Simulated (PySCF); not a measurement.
# SiH2Cl2 (SiCl2H2): PBE0/STO-3G

What is the vertical ionisation energy of SiH2Cl2 (SiCl2H2) at PBE0/STO-3G? Input form: a Python script.

The results are computed with PySCF 2.14.0.

5 further runs of the same task are left out: 5 set aside as unsound or not needed.

## (1) The system as given

SiH2Cl2 has 5 atoms, charge 0, and is taken as a singlet. As SMILES, `[H][Si]([H])(Cl)Cl`. The coordinates come from a GFN2-xTB relaxation.

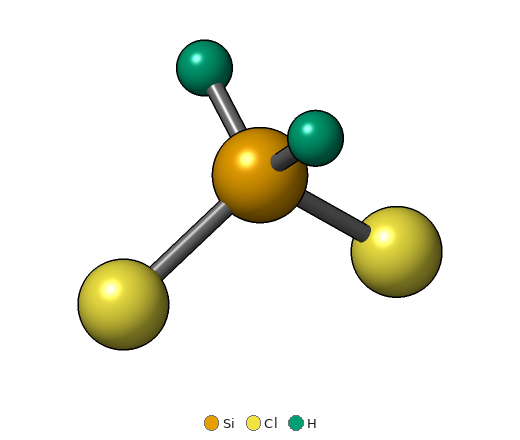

Viewed from a chosen angle; silicon amber, chlorine yellow, hydrogen teal.

## (2) The energy at PBE0/STO-3G

input.py

```python
from pyscf import gto, dft

mol = gto.M(
    atom=[
    ('Si', (-0.114410, 0.000100, -0.080100)),
    ('Cl', (-0.106910, -0.020950, 1.929170)),
    ('Cl', (1.776060, 0.014740, -0.761640)),
    ('H', (-0.781060, 1.211900, -0.531030)),
    ('H', (-0.773670, -1.205780, -0.556400)),
],
    max_memory=1860,
    charge=0,
    verbose=4,
    basis='sto-3g',
)

mf = dft.RKS(mol)
mf.xc = 'pbe0'
mf.grids.level = 5
mf.conv_tol = 1e-10
mf.kernel()
if not mf.converged:
    mf = mf.newton().run(mf.mo_coeff, mf.mo_occ)

energy = mf.e_tot
print('E = %.10f Eh' % energy)
```

The run is started by

```console
$ OMP_NUM_THREADS=1 python input.py
```

What it wrote:

```text
PySCF version 2.14.0

[INPUT] num. atoms = 5
[INPUT] num. electrons = 50
[INPUT] charge = 0
[INPUT] spin (= nelec alpha-beta = 2S) = 0
[INPUT] symmetry False subgroup None
[INPUT] Mole.unit = angstrom
[INPUT] Symbol           X                Y                Z      unit          X                Y                Z       unit  Magmom
[INPUT]  1 Si    -0.114410000000   0.000100000000  -0.080100000000 AA   -0.216203565911   0.000188972612  -0.151367062578 Bohr   0.0
[INPUT]  2 Cl    -0.106910000000  -0.020950000000   1.929170000000 AA   -0.202030619977  -0.039589762310   3.645602947727 Bohr   0.0
[INPUT]  3 Cl     1.776060000000   0.014740000000  -0.761640000000 AA    3.356266980795   0.027854563076  -1.439291005514 Bohr   0.0
[INPUT]  4 H     -0.781060000000   1.211900000000  -0.531030000000 AA   -1.475989486853   2.290159090360  -1.003501263928 Bohr   0.0
[INPUT]  5 H     -0.773670000000  -1.205780000000  -0.556400000000 AA   -1.462024410792  -2.278593966478  -1.051443615708 Bohr   0.0

nuclear repulsion = 195.016514085558
number of shells = 17
number of NR pGTOs = 87
number of NR cGTOs = 29
basis = sto-3g
ecp = {}

******** <class 'pyscf.dft.rks.RKS'> ********
method = RKS
initial guess = minao
damping factor = 0
level_shift factor = 0
DIIS = <class 'pyscf.scf.diis.CDIIS'>
diis_start_cycle = 1
diis_space = 8
diis_damp = 0
SCF conv_tol = 1e-10
SCF conv_tol_grad = None
SCF max_cycles = 50
direct_scf = True
direct_scf_tol = 1e-13
XC library pyscf.dft.libxc version 7.0.0
    S. Lehtola, C. Steigemann, M. J.T. Oliveira, and M. A.L. Marques.,  SoftwareX 7, 1–5 (2018)
XC functionals = pbe0
radial grids:
    Treutler-Ahlrichs [JCP 102, 346 (1995); DOI:10.1063/1.469408] (M4) radial grids

becke partition: Becke, JCP 88, 2547 (1988); DOI:10.1063/1.454033
pruning grids: <function nwchem_prune>
grids dens level: 5
symmetrized grids: False
atomic radii adjust function: <function treutler_atomic_radii_adjust>
small_rho_cutoff = 0
Set gradient conv threshold to 1e-05
Initial guess from minao.
tot grids = 176728
init E= -1196.90601523857
  HOMO = -0.364490540739498  LUMO = 0.0551544710816751  gap/eV = 11.41912
cycle= 1 E= -1197.35164670474  delta_E= -0.446  |g|= 0.354  |ddm|= 2.48
  HOMO = -0.243883029019127  LUMO = 0.0976893221592422  gap/eV = 9.29466
cycle= 2 E= -1197.38485229345  delta_E= -0.0332  |g|= 0.271  |ddm|= 1.39
  HOMO = -0.264692205018947  LUMO = 0.135580814448936  gap/eV = 10.89198
cycle= 3 E= -1197.41627441863  delta_E= -0.0314  |g|= 0.00329  |ddm|= 0.563
  HOMO = -0.266329601151534  LUMO = 0.135172894470067  gap/eV = 10.92544
cycle= 4 E= -1197.41628058429  delta_E= -6.17e-06  |g|= 0.00105  |ddm|= 0.0118
  HOMO = -0.266180986025201  LUMO = 0.135417653369848  gap/eV = 10.92806
cycle= 5 E= -1197.41628118081  delta_E= -5.97e-07  |g|= 6.2e-05  |ddm|= 0.00278
  HOMO = -0.266185556651484  LUMO = 0.135405718430718  gap/eV = 10.92786
cycle= 6 E= -1197.41628118348  delta_E= -2.67e-09  |g|= 2.13e-06  |ddm|= 0.00021
  HOMO = -0.266185000161039  LUMO = 0.135406108033796  gap/eV = 10.92785
cycle= 7 E= -1197.41628118348  delta_E= 1.36e-12  |g|= 9.26e-08  |ddm|= 7.52e-06
  HOMO = -0.266185002683163  LUMO = 0.135406088197019  gap/eV = 10.92785
Extra cycle  E= -1197.41628118348  delta_E= -2.27e-12  |g|= 1.62e-08  |ddm|= 4.41e-07
converged SCF energy = -1197.41628118348
E = -1197.4162811835 Eh
```

Wall time 3.9 s (1 thread of Arm Neoverse V1, shared host); peak memory 0.24 GiB.

## (3) The doublet cation

calc.py

```python
from pyscf import gto, dft

mol = gto.M(
    atom='''
Si    -0.114410     0.000100    -0.080100
Cl    -0.106910    -0.020950     1.929170
Cl     1.776060     0.014740    -0.761640
H     -0.781060     1.211900    -0.531030
H     -0.773670    -1.205780    -0.556400
''',
    spin=1,
    basis='sto-3g',
    max_memory=1860,
    verbose=4,
    charge=1,
)

mf = dft.UKS(mol)
mf.xc = 'pbe0'
mf.conv_tol = 1e-10
mf.grids.level = 5
mf.kernel()
if not mf.converged:
    mf = mf.newton().run(mf.mo_coeff, mf.mo_occ)

e_final = mf.e_tot
print(f'total energy: {e_final:.8f} hartree')
```

The run is started by

```console
$ OMP_NUM_THREADS=1 python calc.py
```

What it wrote:

```text
PySCF version 2.14.0

[... 98 lines left out ...]
converged SCF energy = -1197.04647156908  <S^2> = 0.75262263  2S+1 = 2.0026209
total energy: -1197.04647157 hartree
```

Run time: 8.1 s. Hardware: 1 thread of Arm Neoverse V1, shared host; peak memory 0.25 GiB.

## (4) Results

At PBE0/STO-3G:

```
                                          quantity           value
                     singlet SiH2Cl2: total energy  -1197.41628 Eh
                    singlet SiH2Cl2: dipole moment          2.62 D
                      singlet SiH2Cl2: HOMO energy        -7.24 eV
                      singlet SiH2Cl2: LUMO energy         3.68 eV
                    singlet SiH2Cl2: HOMO–LUMO gap        10.93 eV
                      doublet cation: total energy  -1197.04647 Eh
doublet cation: HOMO energy (highest over α and β)       -14.50 eV
 doublet cation: LUMO energy (lowest over α and β)       -12.85 eV
                              doublet cation: ⟨S²⟩           0.753
vertical ionisation energy (to the doublet cation)       10.063 eV
```

**Reading.** Removing an electron at fixed nuclei costs 10.06 eV (971 kJ/mol). −ε(HOMO) before ionisation, 7.24 eV, is 2.82 eV below this ionisation energy. In a minimal basis such a difference can be off by several eV, whatever the method.
